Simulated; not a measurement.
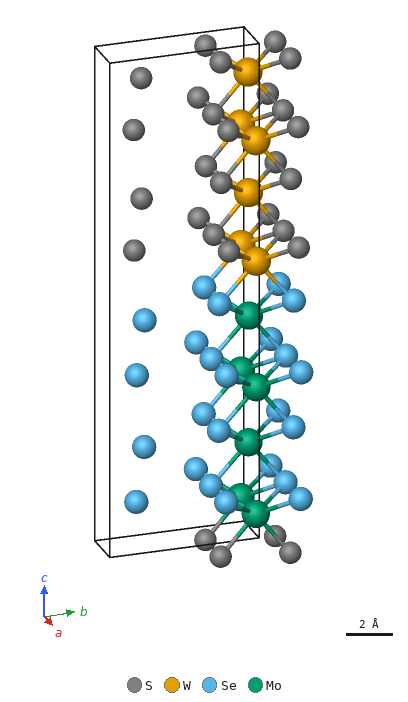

Figure 1. The structure as given in the input (ball-and-stick view of the reduced cell, seen slightly off an axis; bonded neighbours outside the cell are drawn too). An atom can appear more than once, as a periodic image.

## Geometry relaxation of MoWSe2S2 (part 1 of 3)

- system: MoWSe2S2 (interface cell, 24 atoms in the cell)
- method: DFT PBEsol, scalar-relativistic, plane waves, PAW, no spin polarisation

The structure derives from an entry of the Crystallography Open Database. It belongs to a series of runs on one base structure; here: coherent stack.

## The input
```yaml
crystal:
  lattice:
    - [3.1476068041, 0.0, 0.0]
    - [-1.5738034021, 6.4349390669, 0.0]
    - [12.5903806646, 3.2473213736, 22.1210614671]
  atoms:
    - { symbol: S, position: [1.0453391972, 0.271500875, 0.0226028937] }
    - { symbol: S, position: [0.7192598201, 0.7793508495, 0.0426040587] }
    - { symbol: W, position: [0.219334125, 0.0248154177, 0.0732686669] }
    - { symbol: S, position: [1.0564991086, 0.2697541558, 0.144595027] }
    - { symbol: S, position: [0.7304197315, 0.7776041303, 0.164596192] }
    - { symbol: W, position: [0.2304940364, 0.0230686985, 0.1952608002] }
    - { symbol: S, position: [1.06765902, 0.2680074367, 0.2665871603] }
    - { symbol: S, position: [0.7415796429, 0.7758574111, 0.2865883253] }
    - { symbol: W, position: [0.2416539478, 0.0213219793, 0.3172529335] }
    - { symbol: S, position: [1.0788189314, 0.2662607175, 0.3885792936] }
    - { symbol: S, position: [0.7527395543, 0.774110692, 0.4085804586] }
    - { symbol: W, position: [0.2528138592, 0.0195752601, 0.4392450668] }
    - { symbol: Se, position: [1.0950370863, 0.2804790468, 0.5113012774] }
    - { symbol: Se, position: [0.7412108173, 0.7543716452, 0.53399551] }
    - { symbol: Mo, position: [0.2442619531, 0.0178596751, 0.566169151] }
    - { symbol: Se, position: [1.0838771748, 0.282225766, 0.6393091441] }
    - { symbol: Se, position: [0.7300509059, 0.7561183644, 0.6620033767] }
    - { symbol: Mo, position: [0.2331020416, 0.0196063943, 0.6941770177] }
    - { symbol: Se, position: [1.0727172634, 0.2839724852, 0.7673170108] }
    - { symbol: Se, position: [0.7188909944, 0.7578650836, 0.7900112434] }
    - { symbol: Mo, position: [0.2219421302, 0.0213531135, 0.8221848844] }
    - { symbol: Se, position: [1.061557352, 0.2857192043, 0.8953248775] }
    - { symbol: Se, position: [0.707731083, 0.7596118027, 0.9180191101] }
    - { symbol: Mo, position: [0.2107822188, 0.0230998327, 0.9501927511] }
basis:
  ecutwfc: 420
kpoints:
  mp_grid: { grid: [9, 4, 1] }
hamiltonian:
  xc: pbesol
scf:
  occupations: { method: gaussian, width: 0.02 }
output:
  forces: true
  stress: true
  eigenvalues: true
  populations: true
  write_density: true
  write_potential: true
  elf: true
  volumetric_format: npy
relax:
  adjacent_minimum: "off"
  f_tol: 0.02
  max_steps: 70
  cell: { fix: [a, b, gamma], stress_tol: 0.15 }
```

Run as:
```bash
dft run input.yaml --threads 4 --pin off --max-ram 10240MiB --backend cpu --events-out ev --progress --plain --runs-dir out
```

## What the program printed
```
Warning: the atoms were moved onto the symmetric positions of the space group found under crystal.symmetry.tolerance 1.0e-5 (fractional; no operation is sought that the atoms, as they stand in a round, miss by more than twice it, and no atom is moved by as much as it), and the run uses the moved positions. Before a round's move an operation carried an atom to 3.87e-5 Å from where it should land, the largest such distance. Atom 14 (counting from 0) moved farthest, by 2.74e-5 Å; the longest move in fractions of the cell, of whichever atom, is 0.87 of the tolerance, in 1 round. To run the atoms as typed, lower crystal.symmetry.tolerance until the operations that they miss are no longer found, or set crystal.symmetry.detect: false (a key that needs symmetry detection or time reversal refuses this as the deck is read). The positions used, in the order of the run's atom list: position: [1.0453388627, 0.271500875, 0.0226028937]; position: [0.7192591899499999, 0.7793508495, 0.0426040587]; position: [0.21933304124999986, 0.0248154177, 0.0732686669]; position: [1.0564969699, 0.2697541558, 0.144595027]; position: [0.7304172971499999, 0.7776041303, 0.164596192]; position: [0.23049114844999993, 0.0230686985, 0.1952608002]; position: [1.06765507715, 0.2680074367, 0.2665871603]; position: [0.7415754043499999, 0.7758574111, 0.2865883253]; position: [0.2416492556499999, 0.0213219793, 0.3172529335]; position: [1.07881318435, 0.2662607175, 0.3885792936]; position: [0.7527335116000002, 0.774110692, 0.4085804586]; position: [0.25280736285000005, 0.0195752601, 0.4392450668]; position: [1.0950344138, 0.2804790468, 0.5113012774]; position: [0.7412037826, 0.7543716452, 0.53399551]; position: [0.24425323355000036, 0.0178596751, 0.566169151]; position: [1.0838763066, 0.282225766, 0.6393091441]; position: [0.7300456754, 0.7561183644, 0.6620033767]; position: [0.2330951263500004, 0.0196063943, 0.6941770177]; position: [1.0727181994, 0.2839724852, 0.7673170108]; position: [0.7188875682000005, 0.7578650836, 0.7900112434]; position: [0.22193701914999955, 0.0213531135, 0.8221848844]; position: [1.06156009215, 0.2857192043, 0.8953248775]; position: [0.7077294609500001, 0.7596118027, 0.9180191101]; position: [0.2107789119499996, 0.0230998327, 0.9501927511]; The lattice was moved too: crystal.lattice, of which some number shows no typed digit to judge by, misses the space group found at crystal.symmetry.tolerance 1.0e-5 by more than rounding, which is why this is a warning: the operation that it misses by the most changes a squared length by the fraction 4.21e-6, and from 1e-6 on that is taken for a strain and not for rounding. The run uses the lattice that is a stretch of the typed one, with no rotation, onto the one that keeps every operation to a double's rounding (on a very oblique basis the stretch itself rounds by more); the deck's lattice vector that moved farthest moved by 2.68e-5 Å. To run the lattice as typed, set crystal.symmetry.tolerance under 4.20e-6, the least fraction by which an operation that the lattice misses changes a squared length (the same key also sets how far an atom may lie from its image, so lowering it can lose operations that the atoms keep only within it), or set crystal.symmetry.detect: false, as for the atoms. crystal.lattice made exact, in Å and degrees: [[3.1476068040982574, 1.2228545233060098e-11, 3.311927034468298e-6], [-1.573803402074129, 6.434939066893886, -1.655963517214953e-6], [12.590403940493031, 3.2473213736489144, 22.121074714844873]]. Pasted over the deck's crystal.lattice, beside positions in fractional coordinates, it runs the same cell (given as lengths and angles, that cell in the form's own orientation, a rigid turn of the misfit's size from the one run here, for which a checkpoint.post_process_only pass over this run's state can be refused: where this run relaxes nothing, give such a pass this deck's own crystal.lattice, as typed; behind a relaxation, as crystal.lattice, the state's own cell, identity.cell in its checkpoint.json), and a matrix so pasted ends this notice, except on a very skew basis of the lattice, where the rounding of the pasted numbers themselves can read as a misfit: the cell is then moved again, and that move is told again. The lattice as run is in this notice's lattice.as_run_ang field (Run.prep()["deck_notices"] in Python, the deck_notice line of an events file, deck_notices of dft run --dry-run=json, or deck_notices in record.json in the deck's checkpoint.write directory).
Warning: crystal.symmetry: narrowed to the stabiliser of the k-point mesh — unitary ops 2 → 1; excluded 1 operation that carries a point of the 9×4×1 mesh (shift [0, 0, 0]) off the mesh (the run samples exactly the mesh kpoints.mp_grid names, as under crystal.symmetry.detect: false, and its converged state has the mesh's symmetry, not the crystal's; ε∞, the Born charges and the force constants of a linear response (`dielectric:` by the response, `phonons.method: dfpt`) are averaged over those of the crystal's operations that the state keeps within a tolerance, where `mesh_tensors`, `unaveraged_element` or `gamma_mean_max_change_ev_ang2` stands beside them; a row that `dielectric.field_direction` solves alone is averaged likewise, with nothing beside; a Γ-centred mesh of equal divisions is mapped onto itself by every operation and keeps the whole group, as does a half-shifted one under kpoints.further_shifts: images)
Engine: dft, x86_64-unknown-linux-gnu
Pseudopotentials: kind: paw
Pseudopotential: S, paw, valence charge 6, recommended cutoff 420 eV (normal), S.paw
Pseudopotential: W, paw, valence charge 14, recommended cutoff 420 eV (normal), W.paw
Pseudopotential: Se, paw, valence charge 16, recommended cutoff 420 eV (normal), Se.paw
Pseudopotential: Mo, paw, valence charge 14, recommended cutoff 420 eV (normal), Mo.paw
Functional definition: PBEsol
  exchange = pbesol_x
  correlation = pbesol_c
Crystal: 24 atoms, lattice volume = 448.055 Å³
Basis set: ecut = 420 eV, 8753 PW (Γ), exchange–correlation on 48×90×360 points (8 copies of the dense FFT grid, shifted against one another)
Bands: 173, of which v1, the nominal top of the filled ones, is band 144 counted from 1 (143 counted from 0)
Symmetry: 1 space group operations
k-points: 19 of 36 (time reversal used)
Non-local potential: S, projectors of the file, l = 0: 2, l = 1: 2, l = 2: 2
Non-local potential: W, projectors of the file, l = 0: 3, l = 1: 2, l = 2: 2, l = 3: 1
Non-local potential: Se, projectors of the file, l = 0: 2, l = 1: 2, l = 2: 3, l = 3: 1
Non-local potential: Mo, projectors of the file, l = 0: 3, l = 1: 2, l = 2: 2, l = 3: 1
PAW form: soft (Blöchl's): semilocal exchange-correlation on the pseudo side does not see the compensation charge
PAW frozen core: S, regenerated for the run's functional, and the local potential with it (the file was generated under x = pbe(κ = 0.804, μ = 0.2195149727645171), c = pbe(β = 0.06672455060314922))
PAW frozen core: W, regenerated for the run's functional, and the local potential with it (the file was generated under x = pbe(κ = 0.804, μ = 0.2195149727645171), c = pbe(β = 0.06672455060314922))
PAW frozen core: Se, regenerated for the run's functional, and the local potential with it (the file was generated under x = pbe(κ = 0.804, μ = 0.2195149727645171), c = pbe(β = 0.06672455060314922))
PAW frozen core: Mo, regenerated for the run's functional, and the local potential with it (the file was generated under x = pbe(κ = 0.804, μ = 0.2195149727645171), c = pbe(β = 0.06672455060314922))
PAW one-centre angular grid: S, 110 points (default); XC on 64 Gauss nodes
PAW one-centre angular grid: W, 590 points (default); XC on 64 Gauss nodes
PAW one-centre angular grid: Se, 590 points (default); XC on 64 Gauss nodes
PAW one-centre angular grid: Mo, 590 points (default); XC on 64 Gauss nodes
Initial density: superposition of atomic densities (neutral atoms: chi_scale 0, normalization atom), corrected by the library's trained network
Initial wavefunctions: pseudopotential atomic-orbital guess
Functional: x = pbesol(κ = 0.804, μ = 0.12345679012345678), c = pbesol(β = 0.046)
SCF iter   1: F=—  HF=-111108.181033 eV  |F-HF|=—  |Δ(HF+E_count)|=         —  Δρ=7.72e-3  dr2=6.41e-1  ethr=1.77e-3  ⟨swp⟩=6.0  Hψ=13443  notcnv=0  defer=15
preconditioner: auto → Resta (q_TF=auto, 2.535 Å⁻¹)  ε∞=7.5  [insulator: Δε(μ)=0.893 eV  Ē_g=8.239 eV  σ=0.020 eV  W_gap=1.00  n_scr=126 (ndim 8)  ℏωp=21.1 eV  f_vac=0.039  D(μ)=0.00/eV (n_scr^D=0)  ε∞_Penn≈7.5]
SCF iter   2: F=—  HF=-111108.132297 eV  |F-HF|=—  |Δ(HF+E_count)|=   4.87e-2  Δρ=3.50e-3  dr2=7.49e-2  ethr=2.23e-4  ⟨swp⟩=2.0  Hψ=4030  notcnv=0  defer=456
SCF iter   3: F=—  HF=-111108.132411 eV  |F-HF|=—  |Δ(HF+E_count)|=   1.14e-4  Δρ=2.05e-3  dr2=1.16e-2  ethr=2.60e-5  ⟨swp⟩=2.6  Hψ=3823  notcnv=0  defer=456
SCF iter   4: F=—  HF=-111108.135634 eV  |F-HF|=—  |Δ(HF+E_count)|=   3.22e-3  Δρ=9.74e-4  dr2=5.12e-3  ethr=4.04e-6  ⟨swp⟩=2.0  Hψ=3964  notcnv=0  defer=456
SCF iter   5: F=—  HF=-111108.135887 eV  |F-HF|=—  |Δ(HF+E_count)|=   2.54e-4  Δρ=2.79e-4  dr2=6.35e-4  ethr=1.78e-6  ⟨swp⟩=2.0  Hψ=3851  notcnv=0  defer=456
SCF iter   6: F=—  HF=-111108.135916 eV  |F-HF|=—  |Δ(HF+E_count)|=   2.82e-5  Δρ=1.22e-4  dr2=1.58e-4  ethr=2.20e-7  ⟨swp⟩=2.0  Hψ=3830  notcnv=0  defer=456
SCF iter   7: F=—  HF=-111108.135931 eV  |F-HF|=—  |Δ(HF+E_count)|=   1.58e-5  Δρ=5.68e-5  dr2=2.51e-5  ethr=5.50e-8  ⟨swp⟩=2.0  Hψ=3806  notcnv=0  defer=456
SCF iter   8: F=—  HF=-111108.135958 eV  |F-HF|=—  |Δ(HF+E_count)|=   2.62e-5  Δρ=2.25e-5  dr2=5.93e-6  ethr=8.70e-9  ⟨swp⟩=2.0  Hψ=4552  notcnv=0  defer=456
SCF iter   9: F=—  HF=-111108.135960 eV  |F-HF|=—  |Δ(HF+E_count)|=   1.85e-6  Δρ=1.52e-5  dr2=3.06e-6  ethr=2.06e-9  ⟨swp⟩=2.0  Hψ=4821  notcnv=0  defer=456
SCF iter  10: F=—  HF=-111108.135960 eV  |F-HF|=—  |Δ(HF+E_count)|=   1.34e-7  Δρ=7.09e-6  dr2=5.80e-7  ethr=1.06e-9  ⟨swp⟩=2.0  Hψ=3814  notcnv=0  defer=456
SCF iter  11: F=—  HF=-111108.135960 eV  |F-HF|=—  |Δ(HF+E_count)|=   7.85e-8  Δρ=3.14e-6  dr2=1.06e-7  ethr=2.01e-10  ⟨swp⟩=2.0  Hψ=3871  notcnv=0  defer=456
SCF iter  12: F=-111108.135960 eV  HF=-111108.135960 eV  |F-HF|=9.49e-9  |Δ(HF+E_count)|=   2.70e-8  Δρ=1.66e-6  dr2=2.56e-8  ethr=3.47e-11  ⟨swp⟩=13.8  Hψ=23470  notcnv=0
SCF 1 converged in 12 iterations: F = -111108.135960 eV  dr2 = 2.56e-8
  greatest PAW one-centre occupation: 1.000 electrons in one spin orbital (limit 2), on the Se atom at site 12 (counted from 0), in its partial waves of l = 2
relax step   1: F+E_penalty+E_count = -111108.13595976 eV  Δ(F+E_penalty+E_count) = +0.000e0 eV  max|allowed force component| = 3.447e-1 eV/Å  Δτ_max = 0.0000 Å  P = +1.675 GPa  Ω = 448.055 Å³  fix = [a, b, gamma]  reactions: a +4.250, b +0.848 GPa; gamma -0.208 GPa/rad  (12 SCF iters, dr2 threshold 1.00e-7 eV, accepted)
Crystal: 24 atoms, lattice volume = 447.186 Å³
Basis set: ecut = 420 eV, 8723 PW (Γ), exchange–correlation on 48×90×360 points (8 copies of the dense FFT grid, shifted against one another)
Initial density: handed on by an earlier stage of this run
Initial wavefunctions: those handed on with the density
iter 1 solved again at ethr=5.30e-6 eV; its pass at ethr=3.10e-3 eV (dr2=1.53e-2 eV) is discarded
SCF iter   1: F=—  HF=-111108.144121 eV  |F-HF|=—  |Δ(HF+E_count)|=         —  Δρ=1.94e-3  dr2=1.56e-2  ethr=5.30e-6  ⟨swp⟩=4.8  Hψ=12001  notcnv=0
preconditioner: auto → Resta (q_TF=auto, 2.535 Å⁻¹)  ε∞=7.5  [insulator: Δε(μ)=0.857 eV  Ē_g=8.260 eV  σ=0.020 eV  W_gap=1.00  n_scr=126 (ndim 8)  ℏωp=21.1 eV  f_vac=0.035  D(μ)=0.00/eV (n_scr^D=0)  ε∞_Penn≈7.5]
SCF iter   2: F=—  HF=-111108.141736 eV  |F-HF|=—  |Δ(HF+E_count)|=   2.39e-3  Δρ=1.06e-3  dr2=4.15e-3  ethr=5.30e-6  ⟨swp⟩=3.0  Hψ=4139  notcnv=0
SCF iter   3: F=—  HF=-111108.141139 eV  |F-HF|=—  |Δ(HF+E_count)|=   5.97e-4  Δρ=5.43e-4  dr2=1.79e-3  ethr=1.44e-6  ⟨swp⟩=2.2  Hψ=5083  notcnv=0
SCF iter   4: F=—  HF=-111108.140968 eV  |F-HF|=—  |Δ(HF+E_count)|=   1.70e-4  Δρ=1.54e-4  dr2=2.61e-4  ethr=6.21e-7  ⟨swp⟩=2.0  Hψ=4084  notcnv=0
SCF iter   5: F=—  HF=-111108.140950 eV  |F-HF|=—  |Δ(HF+E_count)|=   1.87e-5  Δρ=7.98e-5  dr2=6.94e-5  ethr=9.08e-8  ⟨swp⟩=2.0  Hψ=4047  notcnv=0
SCF iter   6: F=—  HF=-111108.140945 eV  |F-HF|=—  |Δ(HF+E_count)|=   4.44e-6  Δρ=3.11e-5  dr2=9.80e-6  ethr=2.41e-8  ⟨swp⟩=2.0  Hψ=3462  notcnv=0
SCF iter   7: F=—  HF=-111108.140945 eV  |F-HF|=—  |Δ(HF+E_count)|=   3.26e-7  Δρ=1.64e-5  dr2=3.22e-6  ethr=8.33e-10  ⟨swp⟩=15.4  Hψ=30681  notcnv=0
SCF iter   8: F=-111108.140945 eV  HF=-111108.140945 eV  |F-HF|=2.26e-7  |Δ(HF+E_count)|=   2.15e-8  Δρ=7.26e-6  dr2=6.10e-7  ethr=8.33e-10  ⟨swp⟩=9.5  Hψ=25040  notcnv=0
SCF 2 converged in 8 iterations: F = -111108.140945 eV  dr2 = 6.10e-7
[... from here on the iterations of each SCF are left out, up to the last one ...]
relax step   2: F+E_penalty+E_count = -111108.14094464 eV  Δ(F+E_penalty+E_count) = -4.985e-3 eV  max|allowed force component| = 2.445e-1 eV/Å  Δτ_max = 0.0509 Å  P = +1.693 GPa  Ω = 447.186 Å³  energy of the carried Pulay correction = +1.287e-4 eV  fix = [a, b, gamma]  reactions: a +4.296, b +0.659 GPa; gamma -0.161 GPa/rad  (8 SCF iters, dr2 threshold 2.40e-6 eV, accepted)
Crystal: 24 atoms, lattice volume = 447.872 Å³
Basis set: ecut = 420 eV, 8741 PW (Γ), exchange–correlation on 48×90×360 points (8 copies of the dense FFT grid, shifted against one another)
preconditioner: auto → Resta (q_TF=auto, 2.535 Å⁻¹)  ε∞=7.5  [insulator: Δε(μ)=0.879 eV  Ē_g=8.259 eV  σ=0.020 eV  W_gap=1.00  n_scr=126 (ndim 8)  ℏωp=21.1 eV  f_vac=0.035  D(μ)=0.00/eV (n_scr^D=0)  ε∞_Penn≈7.5]
SCF 3 converged in 7 iterations: F = -111108.148324 eV  dr2 = 8.45e-7
relax step   3: F+E_penalty+E_count = -111108.14832438 eV  Δ(F+E_penalty+E_count) = -7.380e-3 eV  max|allowed force component| = 4.099e-2 eV/Å  Δτ_max = 0.0275 Å  P = +1.696 GPa  Ω = 447.872 Å³  energy of the carried Pulay correction = +2.708e-5 eV  fix = [a, b, gamma]  reactions: a +4.292, b +0.837 GPa; gamma -0.205 GPa/rad  (7 SCF iters, dr2 threshold 2.40e-6 eV, accepted)
Crystal: 24 atoms, lattice volume = 447.655 Å³
Basis set: ecut = 420 eV, 8737 PW (Γ), exchange–correlation on 48×90×360 points (8 copies of the dense FFT grid, shifted against one another)
preconditioner: auto → Resta (q_TF=auto, 2.535 Å⁻¹)  ε∞=7.5  [insulator: Δε(μ)=0.871 eV  Ē_g=8.260 eV  σ=0.020 eV  W_gap=1.00  n_scr=126 (ndim 8)  ℏωp=21.1 eV  f_vac=0.034  D(μ)=0.00/eV (n_scr^D=0)  ε∞_Penn≈7.5]
SCF 4 converged in 7 iterations: F = -111108.148634 eV  dr2 = 1.05e-7
relax step   4: F+E_penalty+E_count = -111108.14863364 eV  Δ(F+E_penalty+E_count) = -3.093e-4 eV  max|allowed force component| = 6.832e-3 eV/Å  Δτ_max = 0.0089 Å  P = +1.725 GPa  Ω = 447.655 Å³  energy of the carried Pulay correction = +5.918e-5 eV  fix = [a, b, gamma]  reactions: a +4.291, b +0.864 GPa; gamma -0.212 GPa/rad  (7 SCF iters, dr2 threshold 1.05e-7 eV, accepted)
Initial wavefunctions: pseudopotential atomic-orbital guess (no wavefunctions were taken with the density)
iter 1 solved again at ethr=3.89e-8 eV; its pass at ethr=3.10e-3 eV (dr2=1.12e-4 eV) is discarded
SCF iter   1: F=—  HF=-111108.148547 eV  |F-HF|=—  |Δ(HF+E_count)|=         —  Δρ=1.51e-5  dr2=1.32e-7  ethr=3.89e-8  ⟨swp⟩=4.0  Hψ=24070  notcnv=0
preconditioner: auto → Resta (q_TF=auto, 2.535 Å⁻¹)  ε∞=7.5  [insulator: Δε(μ)=0.872 eV  Ē_g=8.260 eV  σ=0.020 eV  W_gap=1.00  n_scr=126 (ndim 8)  ℏωp=21.1 eV  f_vac=0.034  D(μ)=0.00/eV (n_scr^D=0)  ε∞_Penn≈7.5]
SCF iter   2: F=—  HF=-111108.148579 eV  |F-HF|=—  |Δ(HF+E_count)|=   3.14e-5  Δρ=7.80e-6  dr2=5.88e-8  ethr=4.57e-11  ⟨swp⟩=2.9  Hψ=6262  notcnv=0
SCF iter   3: F=—  HF=-111108.148580 eV  |F-HF|=—  |Δ(HF+E_count)|=   8.01e-7  Δρ=4.41e-6  dr2=1.93e-8  ethr=2.04e-11  ⟨swp⟩=2.0  Hψ=3759  notcnv=0
SCF iter   4: F=—  HF=-111108.148580 eV  |F-HF|=—  |Δ(HF+E_count)|=   3.46e-7  Δρ=1.21e-6  dr2=7.27e-9  ethr=6.70e-12  ⟨swp⟩=2.0  Hψ=3740  notcnv=0
SCF iter   5: F=-111108.148580 eV  HF=-111108.148580 eV  |F-HF|=4.69e-9  |Δ(HF+E_count)|=   1.31e-8  Δρ=5.48e-7  dr2=7.44e-10  ethr=1.00e-12  ⟨swp⟩=6.1  Hψ=17668  notcnv=0
SCF 5 converged in 5 iterations: F = -111108.148580 eV  dr2 = 7.44e-10
relax step   5: F+E_penalty+E_count = -111108.14858002 eV  Δ(F+E_penalty+E_count) = +5.362e-5 eV  max|allowed force component| = 6.826e-3 eV/Å  Δτ_max = 0.0000 Å  P = +1.725 GPa  Ω = 447.655 Å³  fix = [a, b, gamma]  reactions: a +4.291, b +0.864 GPa; gamma -0.212 GPa/rad  stress off target by 2.40e-2 GPa on what of the cell is left free  SCF on the basis re-selected at this cell (its energy is not comparable with the rows above)  (5 SCF iters)
```

The PBEsol cell relaxation behind this (24 atoms in its input) took 4.1 min on 4 threads of Intel Xeon Platinum 8259CL (Skylake/Cascade Lake), with a peak memory of 2.6 GiB. The host was shared with other jobs. The program was a development build.
